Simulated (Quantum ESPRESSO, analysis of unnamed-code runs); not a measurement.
**Vibrations at H_i in MgB2C2 (Pnnm) from displaced atoms (Quantum ESPRESSO)**

Aim: the highest vibrational modes at H_i in MgB2C2 (Pnnm), charge +1, from forces under small displacements. Model: a cell of 80 host atoms with 1 H put in.

Calculated with Quantum ESPRESSO 7.5; Quantum ESPRESSO plane-wave DFT, PBEsol, GBRV 1.5 PBEsol potentials; relaxation and finite-displacement force constants of a defect supercell.

### 1. The structure

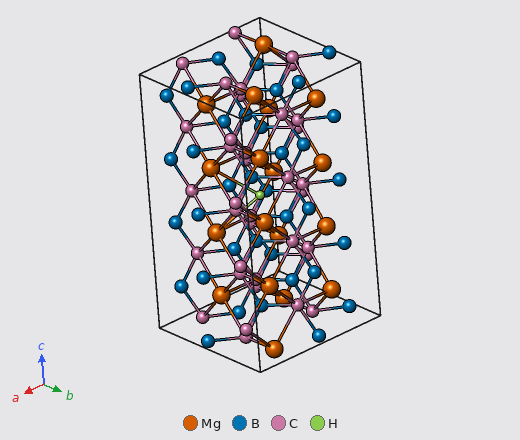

The starting structure, seen slightly off an axis (magnesium orange, boron blue, carbon pink, hydrogen green). Some periodic images of atoms are drawn too.

The cell holds 81 atoms: 16 Mg, 32 B, 32 C and 1 H. Its edges and angles: a = 8.525 Å, b = 8.525 Å, c = 11.064 Å, α = 90.0°, β = 90.0°, γ = 65.6°. It derives from MgB2C2. Nearest the centre at fractional (0.270, 0.685, 0.376): H81 at 0.01 Å, C34 at 2.10 Å, B25 at 2.12 Å, B51 at 2.12 Å, C36 at 2.13 Å, B31 at 2.13 Å, C57 at 2.24 Å, C37 at 2.25 Å. The cell carries charge +1.

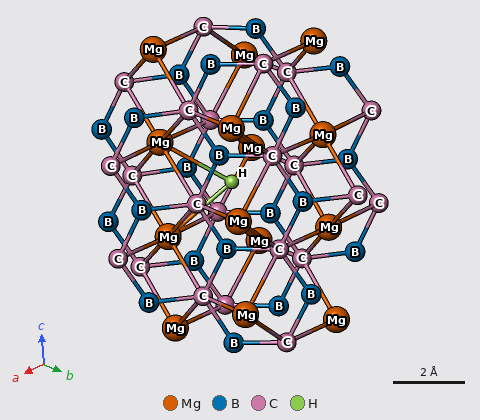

The atoms within 5 Å of the centre.

The host's cell was relaxed beforehand at this level; the supercell's shortest repeat is 8.5 Å, and it is sampled at the zone centre.

### 2. Relaxation

Harmonic modes want a structure without forces; the start is slightly displaced and has no symmetry.

Input file pw.in:

```
&CONTROL
  calculation = 'relax'
  prefix = 'pwscf'
  outdir = './tmp'
  pseudo_dir = './pseudo'
  tprnfor = .true.
  disk_io = 'low'
  nstep = 90
  forc_conv_thr = 0.00047
  etot_conv_thr = 0.0001
/
&SYSTEM
  ibrav = 0
  nat = 81
  ntyp = 4
  ecutwfc = 45
  ecutrho = 360
  nbnd = 200
  occupations = 'smearing'
  smearing = 'fd'
  degauss = 0.00073499
  tot_charge = 1
  nosym = .true.
/
&ELECTRONS
  conv_thr = 8d-08
  electron_maxstep = 100
  mixing_beta = 0.5
/
&IONS
  ion_dynamics = 'bfgs'
/
ATOMIC_SPECIES
Mg    24.3050 mg_pbesol_v1.4.uspp.F.UPF
B     10.8100 b_pbesol_v1.4.uspp.F.UPF
C     12.0110 c_pbesol_v1.2.uspp.F.UPF
H      1.0080 h_pbesol_v1.4.uspp.F.UPF
CELL_PARAMETERS angstrom
   4.6182977170    7.1651870660    0.0000000000
  -4.6182977170    7.1651870660    0.0000000000
   0.0000000000    0.0000000000   11.0635377531
ATOMIC_POSITIONS crystal
Mg     0.0003147030    0.5003107075    0.1246283225
Mg     0.4980777846    0.0009703824    0.1236555206
[... 2 atom lines left out ...]
B      0.3058256525    0.4218144070    0.1249603402
[... 1 atom line left out ...]
B      0.1889342578    0.0787781995    0.1225029664
[... 6 atom lines left out ...]
C      0.5027899090    0.7183569162    0.1250864756
C      0.4952345538    0.2840092690    0.1268422996
C      0.9955313311    0.7853521749    0.1251618208
[... 4 atom lines left out ...]
Mg    -0.0001550649    0.4991851511    0.3751725512
Mg     0.4974656547    0.0013216032    0.3747339965
Mg     0.0026583057   -0.0002608344    0.2482055544
Mg     0.4993866524    0.5019676111    0.2472986673
B      0.3057743999    0.4236098872    0.3767042672
B      0.8074054804    0.9214974657    0.3745002830
B      0.1945600003    0.0790414877    0.3744196816
B      0.6932474863    0.5779026903    0.3748362588
B      0.4214730342    0.8057826688    0.2499843791
[... 1 atom line left out ...]
B      0.0777008605    0.6941104125    0.2495392032
B      0.5787434312    0.1916573121    0.2507909527
C      0.0011221856    0.2205191471    0.3727111244
C      0.4992316566    0.7210465080    0.3737798736
C      0.4997603823    0.2840233423    0.3738723455
C      0.9963460489    0.7831683817    0.3756684299
C      0.2175578571    0.5029266104    0.2509524028
[... 1 atom line left out ...]
C      0.2808936576    0.9959832524    0.2503522912
[... 3 atom lines left out ...]
Mg    -0.0025705710    0.0043429083    0.4976326336
Mg     0.5003439192    0.4978860704    0.5010561600
B      0.3052324228    0.4211382346    0.6266936021
[... 1 atom line left out ...]
B      0.1920912520    0.0762793572    0.6264894694
[... 1 atom line left out ...]
B      0.4206053864    0.8063077058    0.5017043409
[... 1 atom line left out ...]
B      0.0755708117    0.6941573343    0.4992404359
B      0.5766605794    0.1929658633    0.4995933646
[... 1 atom line left out ...]
C      0.5006622691    0.7180466059    0.6254573487
[... 1 atom line left out ...]
C      0.9942745702    0.7811232405    0.6259964173
C      0.2180965969    0.5029685368    0.4989800123
[... 1 atom line left out ...]
C      0.2788673946    0.9976711750    0.5018107208
C      0.7814218955    0.4982731510    0.4999541868
[... 20 atom lines left out ...]
H      0.2698115819    0.6861582684    0.3756881754
K_POINTS gamma
```

Started as:

```console
$ OMP_NUM_THREADS=1 mpirun -n 4 pw.x -in pw.in > pw.out
```

The program printed:

```text
[shortened: banners, details of potentials and solvers, and blank lines are left out]
     gamma-point specific algorithms are used
     one sub-group per band group will be used
     scalapack distributed-memory algorithm (size of sub-group:  2*  2 procs)
     bravais-lattice index     =            0
     lattice parameter (alat)  =      16.1091  a.u.
     unit-cell volume          =    4941.1732 (a.u.)^3
     number of atoms/cell      =           81
     number of atomic types    =            4
     number of electrons       =       384.00
     number of Kohn-Sham states=          200
     kinetic-energy cutoff     =      45.0000  Ry
     charge density cutoff     =     360.0000  Ry
     scf convergence threshold =      8.0E-08
     mixing beta               =       0.5000
     number of iterations used =            8  plain     mixing
     energy convergence thresh.=      1.0E-04
     force convergence thresh. =      4.7E-04
     Exchange-correlation= SLA  PW   PSX  PSC
                           (   1   4  10   8   0   0   0)
     nstep                     =           90
     crystal axes: (cart. coord. in units of alat)
               a(1) = (   0.541762   0.840532   0.000000 )
               a(2) = (  -0.541762   0.840532   0.000000 )
               a(3) = (   0.000000   0.000000   1.297839 )
     PseudoPot. # 1 for Mg read from file:
     mg_pbesol_v1.4.uspp.F.UPF
     Pseudo is Ultrasoft, Zval = 10.0
[...]
PseudoPot. # 2 for B  read from file:
     b_pbesol_v1.4.uspp.F.UPF
     Pseudo is Ultrasoft + core correction, Zval =  3.0
     PseudoPot. # 3 for C  read from file:
     c_pbesol_v1.2.uspp.F.UPF
     Pseudo is Ultrasoft + core correction, Zval =  4.0
     PseudoPot. # 4 for H  read from file:
     h_pbesol_v1.4.uspp.F.UPF
     Pseudo is Ultrasoft, Zval =  1.0
     atomic species   valence    mass     pseudopotential
     Mg               10.00    24.30500     Mg( 1.00)
     B                 3.00    10.81000     B ( 1.00)
     C                 4.00    12.01100     C ( 1.00)
     H                 1.00     1.00800     H ( 1.00)
     No symmetry found
     site n.     atom                  positions (alat units)
         1        Mg     tau(   1) = (  -0.2708789   0.4207916   0.1617474  )
         2        Mg     tau(   2) = (   0.2693139   0.4194659   0.1604849  )
         3        Mg     tau(   3) = (   0.0001058   0.0023583  -0.0008661  )
         4        Mg     tau(   4) = (  -0.0010918   0.8413938   0.0006280  )
[...]
number of k points=     1  Fermi-Dirac smearing, width (Ry)=  0.0007
                       cart. coord. in units 2pi/alat
        k(    1) = (   0.0000000   0.0000000   0.0000000), wk =   2.0000000
     Dense  grid:   284998 G-vectors     FFT dimensions: ( 100, 100, 128)
     Smooth grid:   100771 G-vectors     FFT dimensions: (  72,  72,  90)
     starting charge     380.1860, renormalised to     384.0000
     Self-consistent Calculation
     iteration #  1     ecut=    45.00 Ry     beta= 0.50
     total energy              =   -2572.22233044 Ry
     estimated scf accuracy    <      13.14009382 Ry
     iteration #  2     ecut=    45.00 Ry     beta= 0.50
     total energy              =   -2574.37627581 Ry
     estimated scf accuracy    <       1.96474456 Ry
     iteration #  3     ecut=    45.00 Ry     beta= 0.50
     total energy              =   -2574.57537404 Ry
     estimated scf accuracy    <       3.20753976 Ry
[...]
estimated scf accuracy    <       0.00001950 Ry
[... 284 further cycles ...]
     iteration #  6     ecut=    45.00 Ry     beta= 0.50
     total energy              =   -2575.15934221 Ry
     estimated scf accuracy    <          6.4E-09 Ry
     iteration #  7     ecut=    45.00 Ry     beta= 0.50
     total energy              =   -2575.15934221 Ry
     estimated scf accuracy    <          9.9E-10 Ry
     iteration #  8     ecut=    45.00 Ry     beta= 0.50
     End of self-consistent calculation
          k = 0.0000 0.0000 0.0000 ( 12598 PWs)   bands (ev):
   -67.0120 -67.0097 -66.9756 -66.8867 -66.8158 -66.8153 -66.8124 -66.8089
   -66.7632 -66.7597 -66.7589 -66.7589 -66.7272 -66.7233 -66.7117 -66.7042
   -34.0279 -34.0046 -33.9884 -33.9831 -33.9773 -33.9732 -33.9691 -33.9590
   -33.9330 -33.8892 -33.8653 -33.8482 -33.8233 -33.8072 -33.8047 -33.7972
[...]
the Fermi energy is     8.6805 ev
!    total energy              =   -2575.15934221 Ry
     estimated scf accuracy    <          1.0E-10 Ry
     smearing contrib. (-TS)   =       0.00000000 Ry
     internal energy E=F+TS    =   -2575.15934221 Ry
     The total energy is F=E-TS. E is the sum of the following terms:
     one-electron contribution =   -1574.04697696 Ry
     hartree contribution      =     902.14948438 Ry
     xc contribution           =    -478.00788648 Ry
     ewald contribution        =   -1425.25396314 Ry
     convergence has been achieved in   8 iterations
     Forces acting on atoms (cartesian axes, Ry/au):
     atom    1 type  1   force =    -0.00000436   -0.00002702   -0.00003020
     atom    2 type  1   force =     0.00005757    0.00004755    0.00007570
     atom    3 type  1   force =    -0.00011411   -0.00010411   -0.00007509
     atom    4 type  1   force =     0.00034248    0.00013821    0.00019862
[...]
Total force =     0.002347     Total SCF correction =     0.000037
     Energy error            =      1.2E-05 Ry
     Gradient error          =      5.2E-04 Ry/Bohr
     number of scf cycles    =  35
     number of bfgs steps    =  33
     energy             old  =   -2575.1593306401 Ry
     energy             new  =   -2575.1593422072 Ry
     CASE: energy            _new < energy            _old
     new trust radius        =       0.0026007554 bohr
     new conv_thr            =       0.0000000008 Ry
ATOMIC_POSITIONS (crystal)
Mg              -0.0006011647        0.5003027702        0.1243337011
Mg               0.4983904411        0.0028473742        0.1230005795
Mg              -0.0018270393        0.0008133378       -0.0004002452
Mg               0.4956438242        0.5019000113       -0.0015597114
[...]
Self-consistent Calculation
     iteration #  1     ecut=    45.00 Ry     beta= 0.50
     total energy              =   -2575.15934937 Ry
     estimated scf accuracy    <       0.00000711 Ry
     iteration #  2     ecut=    45.00 Ry     beta= 0.50
     total energy              =   -2575.15935038 Ry
     estimated scf accuracy    <       0.00000165 Ry
     iteration #  3     ecut=    45.00 Ry     beta= 0.50
     total energy              =   -2575.15935072 Ry
     estimated scf accuracy    <       0.00000051 Ry
[...]
estimated scf accuracy    <       0.00000006 Ry
     iteration #  5     ecut=    45.00 Ry     beta= 0.50
     total energy              =   -2575.15935081 Ry
     estimated scf accuracy    <       0.00000003 Ry
     iteration #  6     ecut=    45.00 Ry     beta= 0.50
     total energy              =   -2575.15935082 Ry
     estimated scf accuracy    <          4.6E-09 Ry
     iteration #  7     ecut=    45.00 Ry     beta= 0.50
     End of self-consistent calculation
          k = 0.0000 0.0000 0.0000 ( 12598 PWs)   bands (ev):
   -67.0122 -67.0098 -66.9758 -66.8875 -66.8159 -66.8155 -66.8124 -66.8088
   -66.7632 -66.7601 -66.7595 -66.7588 -66.7275 -66.7235 -66.7119 -66.7041
   -34.0281 -34.0047 -33.9885 -33.9833 -33.9774 -33.9734 -33.9692 -33.9593
   -33.9332 -33.8900 -33.8661 -33.8489 -33.8233 -33.8074 -33.8049 -33.7971
[...]
the Fermi energy is     8.6799 ev
!    total energy              =   -2575.15935082 Ry
     estimated scf accuracy    <          6.4E-10 Ry
     smearing contrib. (-TS)   =       0.00000000 Ry
     internal energy E=F+TS    =   -2575.15935082 Ry
     The total energy is F=E-TS. E is the sum of the following terms:
     one-electron contribution =   -1574.10282700 Ry
     hartree contribution      =     902.17575369 Ry
     xc contribution           =    -478.00938072 Ry
     ewald contribution        =   -1425.22289679 Ry
     convergence has been achieved in   7 iterations
     Forces acting on atoms (cartesian axes, Ry/au):
     atom    1 type  1   force =    -0.00001773    0.00000675   -0.00016777
     atom    2 type  1   force =     0.00004665   -0.00000875    0.00001545
     atom    3 type  1   force =    -0.00013045   -0.00009795   -0.00009718
     atom    4 type  1   force =     0.00032568    0.00012988    0.00024353
[...]
Total force =     0.002078     Total SCF correction =     0.000092
     Energy error            =      8.6E-06 Ry
     Gradient error          =      4.6E-04 Ry/Bohr
     bfgs converged in  36 scf cycles and  34 bfgs steps
     (criteria: energy <  1.0E-04 Ry, force <  4.7E-04 Ry/Bohr)
     End of BFGS Geometry Optimization
     Final energy             =   -2575.1593508203 Ry
Begin final coordinates
ATOMIC_POSITIONS (crystal)
Mg              -0.0006011647        0.5003027702        0.1243337011
Mg               0.4983904411        0.0028473742        0.1230005795
Mg              -0.0018270393        0.0008133378       -0.0004002452
Mg               0.4956438242        0.5019000113       -0.0015597114
[...]
End final coordinates
   JOB DONE.
```

Run time: 16 min. Hardware: 4 MPI ranks of Arm Neoverse V2, shared host; peak memory 1.6 GiB.

Step by step (22 of 36):

| step | energy less that of the first step (eV) |
| --- | --- |
| 0 | 0.0000 |
| 2 | -0.6287 |
| 3 | -0.7021 |
| 5 | -0.8414 |
| 7 | -1.1075 |
| 8 | -1.0355 |
| 10 | -1.2447 |
| 12 | -1.7155 |
| 13 | -1.9564 |
| 15 | -2.2102 |
| 17 | -2.2887 |
| 18 | -2.3126 |
| 20 | -2.3391 |
| 22 | -2.3467 |
| 23 | -2.3488 |
| 25 | -2.3523 |
| 27 | -2.3546 |
| 28 | -2.3553 |
| 30 | -2.3562 |
| 32 | -2.3568 |
| 33 | -2.3570 |
| 35 | -2.3573 |

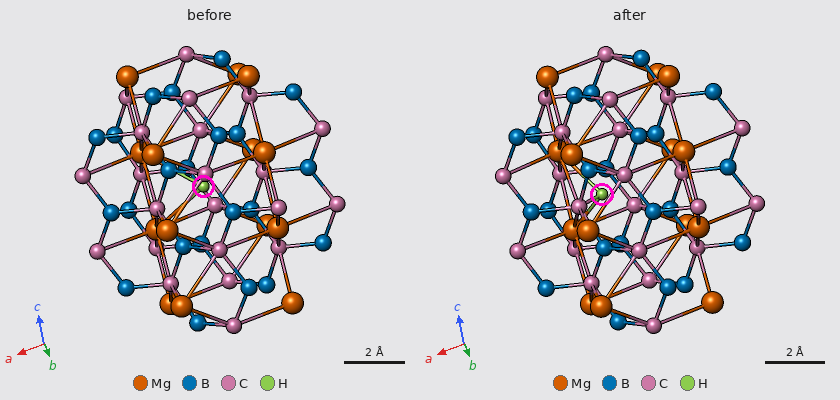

Before and after: the atoms that start within 5 Å of the centre. H81, which moves most, is ringed if it is among them.

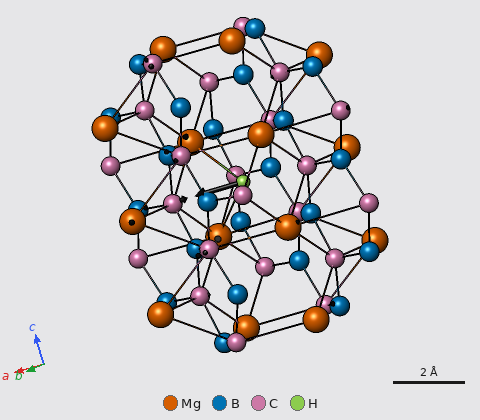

Displacements in the relaxation near the centre, exaggerated; the longest in the cell stands for 0.82 Å.

The atoms that moved most (Å):

| atom | dx | dy | dz | length |
| --- | --- | --- | --- | --- |
| H81 | 0.489 | 0.660 | -0.009 | 0.821 |
| C34 | -0.035 | -0.147 | 0.012 | 0.151 |
| Mg24 | 0.105 | -0.036 | -0.028 | 0.115 |
| Mg44 | 0.082 | -0.014 | 0.042 | 0.094 |
| Mg22 | -0.073 | 0.042 | 0.001 | 0.085 |
| B29 | -0.051 | 0.026 | -0.052 | 0.078 |
| C79 | -0.059 | 0.048 | -0.013 | 0.077 |
| C17 | 0.016 | -0.074 | -0.012 | 0.077 |

First to last step the energy falls by 2.357 eV; the largest move, 0.82 Å, is that of H81.

### 3. Displaced atoms

Forces at +u and −u give one row of force constants by a central difference; the threshold is tighter, since small differences of forces are read.

4 atoms, the light atom and those nearest to it (B29, C34, B49 and H81) are moved by ±0.015 Å along x, y and z, one at a time: 24 runs. The first:

Input file pw.in:

```
&CONTROL
  calculation = 'scf'
  prefix = 'pwscf'
  outdir = './tmp'
  pseudo_dir = './pseudo'
  tprnfor = .true.
  disk_io = 'low'
/
&SYSTEM
  ibrav = 0
  nat = 81
  ntyp = 4
  ecutwfc = 45
  ecutrho = 360
  nbnd = 200
  occupations = 'smearing'
  smearing = 'fd'
  degauss = 0.00073499
  tot_charge = 1
  nosym = .true.
/
&ELECTRONS
  conv_thr = 2d-09
  electron_maxstep = 100
  mixing_beta = 0.5
  startingpot = 'file'
  startingwfc = 'file'
/
ATOMIC_SPECIES
Mg    24.3050 mg_pbesol_v1.4.uspp.F.UPF
B     10.8100 b_pbesol_v1.4.uspp.F.UPF
C     12.0110 c_pbesol_v1.2.uspp.F.UPF
H      1.0080 h_pbesol_v1.4.uspp.F.UPF
CELL_PARAMETERS angstrom
   4.6182977170    7.1651870660    0.0000000000
  -4.6182977170    7.1651870660    0.0000000000
   0.0000000000    0.0000000000   11.0635377531
ATOMIC_POSITIONS crystal
Mg    -0.0006011647    0.5003027702    0.1243337011
Mg     0.4983904411    0.0028473742    0.1230005795
[... 22 atom lines left out ...]
B      0.3072096180    0.4218186178    0.3748622318
[... 5 atom lines left out ...]
B      0.0781334118    0.6938219222    0.2496007222
[... 2 atom lines left out ...]
C      0.4851675337    0.7146299148    0.3748297468
[... 1 atom line left out ...]
C      1.0001463764    0.7838479226    0.3748544164
[... 14 atom lines left out ...]
B      0.0781107226    0.6938289337    0.5001061178
[... 29 atom lines left out ...]
H      0.3687334857    0.6792969981    0.3748662795
K_POINTS gamma
```

The program printed:

```text
[shortened: banners, details of potentials and solvers, and blank lines are left out]
[banner, memory and clock lines left out]
     gamma-point specific algorithms are used
     one sub-group per band group will be used
     bravais-lattice index     =            0
     lattice parameter (alat)  =      16.1091  a.u.
     unit-cell volume          =    4941.1732 (a.u.)^3
     number of atoms/cell      =           81
     number of atomic types    =            4
     number of electrons       =       384.00
     number of Kohn-Sham states=          200
     kinetic-energy cutoff     =      45.0000  Ry
     charge density cutoff     =     360.0000  Ry
     scf convergence threshold =      2.0E-09
     mixing beta               =       0.5000
     number of iterations used =            8  plain     mixing
     Exchange-correlation= SLA  PW   PSX  PSC
                           (   1   4  10   8   0   0   0)
     crystal axes: (cart. coord. in units of alat)
[...]
The initial density is read from file :
     ./tmp/pwscf.save/charge-density
     Self-consistent Calculation
     iteration #  1     ecut=    45.00 Ry     beta= 0.50
     total energy              =   -2575.15798117 Ry
     estimated scf accuracy    <       0.00317655 Ry
     iteration #  2     ecut=    45.00 Ry     beta= 0.50
[...]
total energy              =   -2575.15909192 Ry
     estimated scf accuracy    <       0.00000002 Ry
     iteration #  9     ecut=    45.00 Ry     beta= 0.50
[...]
k = 0.0000 0.0000 0.0000 ( 12598 PWs)   bands (ev):
   -67.0166 -67.0120 -66.9706 -66.8870 -66.8157 -66.8155 -66.8098 -66.8039
[...]
the Fermi energy is     8.6810 ev
!    total energy              =   -2575.15909193 Ry
     estimated scf accuracy    <          1.5E-09 Ry
[...]
convergence has been achieved in   9 iterations
     Forces acting on atoms (cartesian axes, Ry/au):
     atom    1 type  1   force =     0.00003986   -0.00000330   -0.00016751
[...]
Total force =     0.021578     Total SCF correction =     0.000113
```

Elapsed: 31 s, on 4 MPI ranks; peak memory 1.5 GiB; 2 min of CPU time.

Force on H81 when it is itself moved (eV/Å):

| move | Fx | Fy | Fz |
| --- | --- | --- | --- |
| −x | 0.0787 | 0.0890 | 0.0000 |
| +x | -0.0630 | -0.0989 | 0.0000 |
| −y | 0.0956 | 0.2916 | -0.0001 |
| +y | -0.0928 | -0.3285 | 0.0001 |
| −z | 0.0071 | -0.0031 | 0.0398 |
| +z | 0.0071 | -0.0029 | -0.0398 |

The 24 runs took 12 min together.

### 4. The modes

The force constants among the moved atoms are symmetrised, corrected on the diagonal by the sum over all atoms, weighted by the masses and diagonalised.

Frequencies (cm⁻¹): 360, 538, 615, 632, 671, 821, 852, 914, 939, 1004, 1009, 2574.

The highest, neighbours within 1.3 cm⁻¹ together:

| mode (cm⁻¹) | modes | mostly on | share |
| --- | --- | --- | --- |
| 2574 | 1 | H81 | 0.93 |
| 1009 | 1 | C34 and 2 B | 0.81 |
| 1004 | 1 | 2 B atoms | 0.79 |
| 939 | 1 | 2 B atoms | 0.80 |
| 914 | 1 | 2 B atoms | 0.85 |
| 852 | 1 | H81 | 0.66 |
| 821 | 1 | H81 | 0.48 |
| 671 | 1 | C34 | 0.65 |

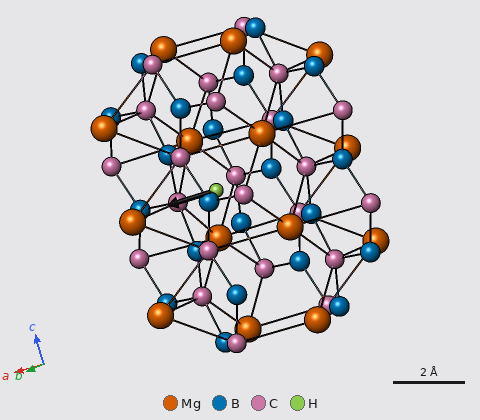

Displacements in the mode at 2574 cm⁻¹; arrows are exaggerated.

With one mass changed (modes that lie mostly on that atom and can be followed):

| atom | new mass (u) | mode (cm⁻¹) | with the new mass (cm⁻¹) | old over new |
| --- | --- | --- | --- | --- |
| H81 | 2.014 | 2574 | 1887 | 1.364 |

### 5. What came out

| Item | Value |
| --- | --- |
| atoms displaced | 4 |
| highest modes | 2574, 1009, 1004, 939 cm⁻¹ |
| highest mode lies on | H81, share 0.93 |

What this shows: The highest mode lies at 2574 cm⁻¹, with a share of 0.93 on H81. In the relaxed cell the nearest neighbours of H81 are C34 at 1.15 Å, B49 at 1.98 Å and B29 at 1.98 Å. A mass of 2.01 u on H81 moves the 2574 cm⁻¹ mode to 1887 cm⁻¹, a ratio of 1.364 against 1.414 for the atom alone on a fixed wall. The host's spectrum isn't part of this session; modes inside it are discrete here only because the other atoms are held. The runs told in this session's steps took 29 min of wall time together, on 4 MPI ranks. Limits: harmonic modes at zero temperature, one cell at the zone centre, and PBEsol's own bond lengths, which move frequencies by a few per cent; hydrogen in a bridge or a short hydrogen bond is strongly anharmonic, and modes on the outer displaced atoms depend on the cut.

[Logs are printed without paths, hosts, clocks, repeated set-up lines and the standing remarks that a program may print on its own settings, such as how far it seeks lower states.]

[Hosts, paths, dates, database ids (printed as entryN), source tags and the programs' standing remarks are cut or masked in the printed files.]
